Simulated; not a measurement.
## Single-point calculation of HBr

System: HBr (Pnma, 8 atoms in the cell).
Method: DFT, revPBE, plane waves, PAW, no spin polarisation.

The structure derives from a Materials Project entry.

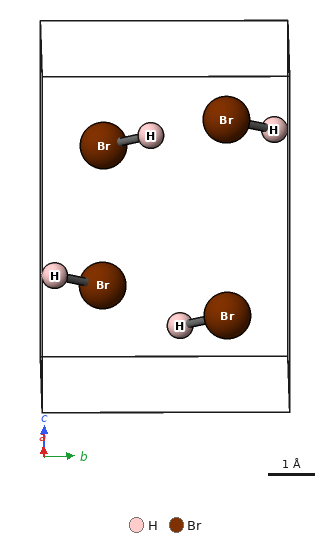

The input geometry (ball-and-stick view of the cell of the calculation, seen at an oblique angle). Near neighbours in the crystal (not all of them lie inside the picture): H has 1 Br at 1.47 Å; Br has 1 H at 1.47 Å.

## Input file
```yaml
crystal:
  lattice:
    - [5.7193173507, 0.0, 0.0]
    - [0.0, 5.4860263511, 0.0]
    - [0.0, 0.0, 7.6257664653]
  atoms:
    - { symbol: H, position: [0.4483368644, 0.442307467, 0.7500053728] }
    - { symbol: H, position: [0.9483368644, 0.057692533, 0.2499946272] }
    - { symbol: H, position: [0.0516631356, 0.557692533, 0.2500053728] }
    - { symbol: H, position: [0.5516631356, 0.942307467, 0.7499946272] }
    - { symbol: Br, position: [0.729772988, 0.749859951, 0.7499964076] }
    - { symbol: Br, position: [0.270227012, 0.249859951, 0.7500035924] }
    - { symbol: Br, position: [0.229772988, 0.750140049, 0.2500035924] }
    - { symbol: Br, position: [0.770227012, 0.250140049, 0.2499964076] }
kpoints:
  mp_grid: { grid: [4, 4, 4] }
hamiltonian:
  xc: revpbe
scf:
  occupations: { method: gaussian, width: 0.02 }
output:
  forces: true
  eigenvalues: true
  stress: true
```

Run on 2 threads of Arm Neoverse V2, 24 GiB of memory available, shared host.

Run as:
```bash
dft run input.yaml --threads 2 --pin off --max-ram 5120MiB --backend cpu --events-out ev --progress --plain --runs-dir out
```

## Log
```
Warning: the atoms were moved onto the symmetric positions of the space group found under crystal.symmetry.tolerance 1.0e-5 (fractional; no operation is sought that the atoms, as they stand in a round, miss by more than twice it, and no atom is moved by as much as it), and the run uses the moved positions. Before a round's move an operation carried an atom to 8.19e-5 Å from where it should land, the largest such distance. Atom 0 (counting from 0) moved farthest, by 4.10e-5 Å; the longest move in fractions of the cell, of whichever atom, is 0.53 of the tolerance, in 1 round. To run the atoms as typed, lower crystal.symmetry.tolerance until the operations that they miss are no longer found, or set crystal.symmetry.detect: false (a key that needs symmetry detection or time reversal refuses this as the deck is read). The positions used, in the order of the run's atom list: position: [0.4483368644, 0.442307467, 0.75]; position: [0.9483368644, 0.057692533, 0.25]; position: [0.0516631356, 0.557692533, 0.25]; position: [0.5516631356, 0.942307467, 0.75]; position: [0.729772988, 0.749859951, 0.75]; position: [0.270227012, 0.249859951, 0.75]; position: [0.229772988, 0.750140049, 0.25]; position: [0.770227012, 0.250140049, 0.25];
Engine: dft, aarch64-unknown-linux-gnu
Pseudopotentials: kind: paw
Pseudopotential: H, paw, valence charge 1, recommended cutoff 420 eV (normal), H.paw
Pseudopotential: Br, paw, valence charge 7, recommended cutoff 420 eV (normal), Br.paw
Functional definition: revPBE
  parameter kappa = 1.245
  parameter beta = 0.06672455060314922
  exchange = pbe_x(kappa = kappa, mu = beta*pi^2/3)
  correlation = pbe_c(beta = beta)
Crystal: 8 atoms, lattice volume = 239.269 Å³
Basis set: ecut = 420 eV, 4697 PW (Γ), exchange–correlation on 80×80×108 points (8 copies of the dense FFT grid, shifted against one another)
Bands: 24, of which v1, the nominal top of the filled ones, is band 16 counted from 1 (15 counted from 0)
Symmetry: 8 space group operations
Space group: Pnma (ITA 62), of the structure as read, at distance tolerance 6.2e-5 Å
k-points: 27 of 64
Non-local potential: H, projectors of the file, l = 0: 2, l = 1: 1
Non-local potential: Br, projectors of the file, l = 0: 2, l = 1: 2, l = 2: 2
PAW form: soft (Blöchl's): semilocal exchange-correlation on the pseudo side does not see the compensation charge
PAW frozen core: Br, regenerated for the run's functional, and the local potential with it (the file was generated under x = pbe(κ = 0.804, μ = 0.2195149727645171), c = pbe(β = 0.06672455060314922))
PAW one-centre angular grid: H, 110 points (default); XC on 64 Gauss nodes
PAW one-centre angular grid: Br, 110 points (default); XC on 64 Gauss nodes
Initial density: superposition of atomic densities (neutral atoms: chi_scale 0, normalization atom), corrected by the library's trained network
Initial wavefunctions: pseudopotential atomic-orbital guess
Functional: x = revpbe(κ = 1.245, μ = 0.2195149727645171), c = pbe(β = 0.06672455060314922)
SCF iter   1: F=—  HF=-11216.798971 eV  |F-HF|=—  |Δ(HF+E_count)|=         —  Δρ=2.08e-3  dr2=9.07e-3  ethr=1.77e-3  ⟨swp⟩=7.5  Hψ=3759  notcnv=0
preconditioner: auto → Resta (q_TF=auto, 1.951 Å⁻¹)  ε∞=2.3  [insulator: Δε(μ)=5.211 eV  Ē_g=11.994 eV  σ=0.020 eV  W_gap=1.00  n_scr=28 (ndim 8)  ℏωp=13.6 eV  f_vac=0.160  D(μ)=0.00/eV (n_scr^D=0)  ε∞_Penn≈2.3]
SCF iter   2: F=—  HF=-11216.801728 eV  |F-HF|=—  |Δ(HF+E_count)|=   2.76e-3  Δρ=9.62e-4  dr2=2.29e-3  ethr=2.83e-5  ⟨swp⟩=2.5  Hψ=1414  notcnv=0  defer=104
SCF iter   3: F=—  HF=-11216.802187 eV  |F-HF|=—  |Δ(HF+E_count)|=   4.59e-4  Δρ=2.29e-4  dr2=1.44e-4  ethr=7.16e-6  ⟨swp⟩=2.0  Hψ=980  notcnv=0  defer=50
automatic band count: iteration 3 solves 22 bands in place of 24: the levels show a gap, and the empty bands left out lie too high to hold charge; the band table lists the bands solved (type scf.n_extra_bands for more)
SCF iter   4: F=—  HF=-11216.802202 eV  |F-HF|=—  |Δ(HF+E_count)|=   1.53e-5  Δρ=7.63e-5  dr2=1.70e-5  ethr=4.50e-7  ⟨swp⟩=2.1  Hψ=865  notcnv=0  defer=50
SCF iter   5: F=—  HF=-11216.802206 eV  |F-HF|=—  |Δ(HF+E_count)|=   3.98e-6  Δρ=3.00e-5  dr2=2.37e-6  ethr=5.31e-8  ⟨swp⟩=2.1  Hψ=871  notcnv=0  defer=50
SCF iter   6: F=—  HF=-11216.802209 eV  |F-HF|=—  |Δ(HF+E_count)|=   2.45e-6  Δρ=8.94e-6  dr2=1.79e-7  ethr=7.40e-9  ⟨swp⟩=2.4  Hψ=948  notcnv=0  defer=50
SCF iter   7: F=-11216.802209 eV  HF=-11216.802209 eV  |F-HF|=5.32e-9  |Δ(HF+E_count)|=   2.44e-7  Δρ=1.84e-6  dr2=7.55e-9  ethr=3.13e-10  ⟨swp⟩=9.7  Hψ=3181  notcnv=0
SCF 1 converged in 7 iterations: F = -11216.802209 eV  dr2 = 7.55e-9
  greatest PAW one-centre occupation: 0.916 electrons in one spin orbital (limit 2), on the Br atom at site 6 (counted from 0), in its partial waves of l = 0
```

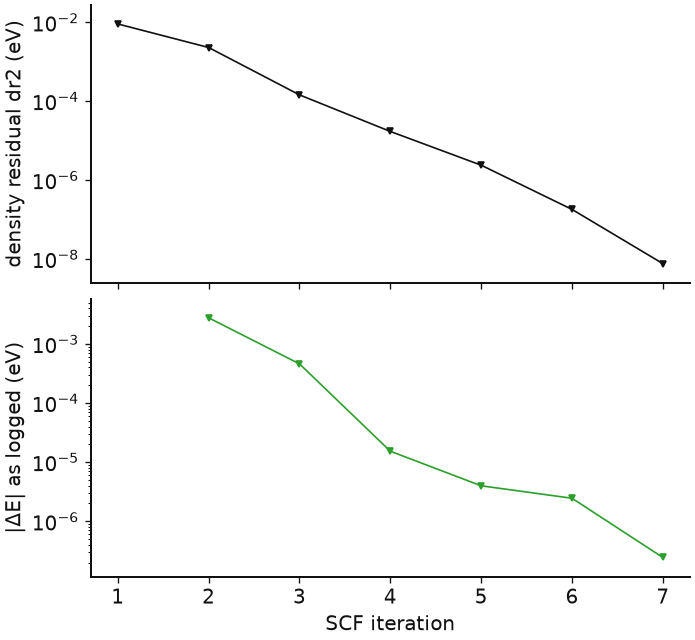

Convergence of the self-consistent field: density residual dr2 and size of the energy change against the SCF iteration. The residual falls at every step.

```
SCF converged after 7 iterations
Free energy (F): -11216.802209 eV
Harris-Foulkes:  -11216.802209 eV  (|F-HF|=5.32e-9)
Internal energy: -11216.802209 eV  (E = F + TS)
E sigma→0 (E₀):  -11216.802209 eV
Fermi energy:    0.250091 eV
--- Per-component energies (eV) ---
  E_band       = -218.109756
  E_kinetic    = 579.632481
  E_local      = -1329.576920  (includes V_loc(G=0)·N_el)
  E_nonlocal   = 286.119337
  E_hartree    = 373.806991
  E_xc         = -1091.505841
  E_vxc        = -453.669354  (∫ρ·V_xc dr)
  E_paw        = -9004.896239  (= ΣΔE_a)
  E_vpaw       = -48.224612  (= ΣTr[D̂ρ^β])
  E_aug_tail   = -0.004174  (compensation charges beyond the density's cutoff)
  E_ewald      = -1030.207259
  E_core_change = -0.170584  (= ΣΔE_core)
  E_smearing   = -0.000000  (= −TS)
  E_closure    = -0.000000  (closes the sum)
  Σ components = -11216.802209   (vs F -11216.802209, Δ=0.00e0)
--- Forces (eV/Å), atoms counted from 1 ---
  atom   1  H     -0.04534050    -0.04711335     0.00000000
  atom   2  H     -0.04534050     0.04711335     0.00000000
  atom   3  H      0.04534050     0.04711335     0.00000000
  atom   4  H      0.04534050    -0.04711335     0.00000000
  atom   5  Br    -0.00106236     0.04629317     0.00000000
  atom   6  Br     0.00106236     0.04629317     0.00000000
  atom   7  Br    -0.00106236    -0.04629317     0.00000000
  atom   8  Br     0.00106236    -0.04629317     0.00000000
  max |Σ_I F_I| component: 2.78e-17 eV/Å
--- Stress (GPa, compression-positive) ---
        0.567424       0.000000       0.000000
        0.000000       0.572822       0.000000
        0.000000       0.000000       0.470436
  P = ⅓ Tr σ = 0.5369 GPa (5.369 kbar)
--- Band table (eV; the first three rows and the last of 27) ---
  k-point 0: bands = ["-15.8951", "-15.8309", "-15.3696", "-15.3646", "-6.5666", "-6.4638", "-6.0889", "-5.9867", "-3.2912", "-2.6798", "-2.6681", "-2.6350", "-2.5291", "-2.4258", "-2.4115", "-2.3673", "2.8612", "3.5324", "3.5828", "3.7538", "5.4053", "5.4083"]
  k-point 1: bands = ["-15.8858", "-15.8404", "-15.3689", "-15.3654", "-6.5518", "-6.4791", "-6.0741", "-6.0018", "-3.1813", "-2.6646", "-2.6600", "-2.6410", "-2.5645", "-2.5552", "-2.4166", "-2.3770", "3.0488", "3.5126", "3.6018", "3.7233", "5.5235", "5.5289"]
  k-point 2: bands = ["-15.8632", "-15.8632", "-15.3671", "-15.3671", "-6.5157", "-6.5157", "-6.0381", "-6.0381", "-2.8938", "-2.8938", "-2.6538", "-2.6538", "-2.6102", "-2.6102", "-2.3976", "-2.3976", "3.3682", "3.3682", "3.6568", "3.6568", "5.6647", "5.6647"]
  k-point 26: bands = ["-15.6184", "-15.6184", "-15.6184", "-15.6184", "-6.3702", "-6.3702", "-6.3702", "-6.3702", "-2.7184", "-2.7184", "-2.7184", "-2.7184", "-2.4634", "-2.4634", "-2.4634", "-2.4634", "3.7666", "3.7666", "3.7666", "3.7666", "6.1115", "6.1115"]
```

## Results in brief

| quantity | value |
| --- | --- |
| outcome | converged |
| space group (tolerance 0.01 Å) | Pnma (62) |
| electrons treated | 32 |
| free energy | −11216.8022 eV |
| Fermi energy | 0.250 eV |
| gap on the k-point mesh | 5.22 eV |
| pressure | 0.54 GPa |
| largest force (length of the vector) | 0.065 eV/Å |
| wall time | 3 s (CPU time 5.7 s) |
| peak memory | 0.47 GiB |

Settings chosen away from the usual ones: hamiltonian.xc set to revpbe (from pbe); basis.ecutwfc removed. The program warns: the structure was made exactly symmetric.
